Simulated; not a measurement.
# Vibrational spectrum of crystalline Li

Lithium (Li) in the cubic space group Im3̄m; a = 3.439 Å. The plot shows phonons computed with PBE by linear response on a 6 × 6 × 6 mesh of wavevectors (a plane-wave cutoff of 898 eV and 12 × 12 × 12 k-points). The density of states is smoothed a little.

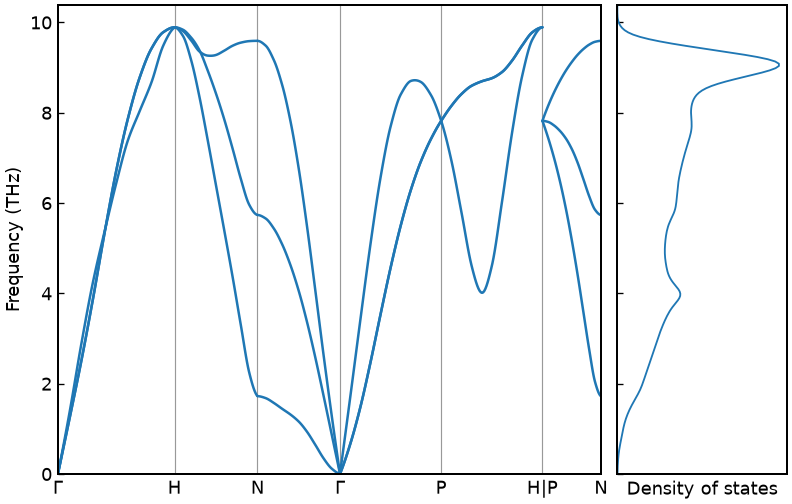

**How many atoms does the primitive cell hold, judging by the number of branches?** One: there are 3 branches, three for each atom.

**What do the slopes of the acoustic branches at Γ tell?** The slopes of the acoustic branches next to Γ give speeds of sound towards H of 4.2 km/s for the two transverse waves and 4.7 km/s for the longitudinal one.

**What is the highest frequency on the path, in THz and in cm⁻¹?** 9.89 THz, which is 330 cm⁻¹.

**Which of the acoustic branches coincide along a line from Γ?** Along Γ–P, for example, the two lowest branches coincide: they are the transverse acoustic pair, which reaches 7.82 THz at P.

Run time: 1.7 min on 8 threads of Arm Neoverse V2, shared host (DFPT phonons and electron-phonon coupling, PBE, Li, 1 atom, k-mesh 12×12×12, cutoff 898 eV, q-mesh 6×6×6).
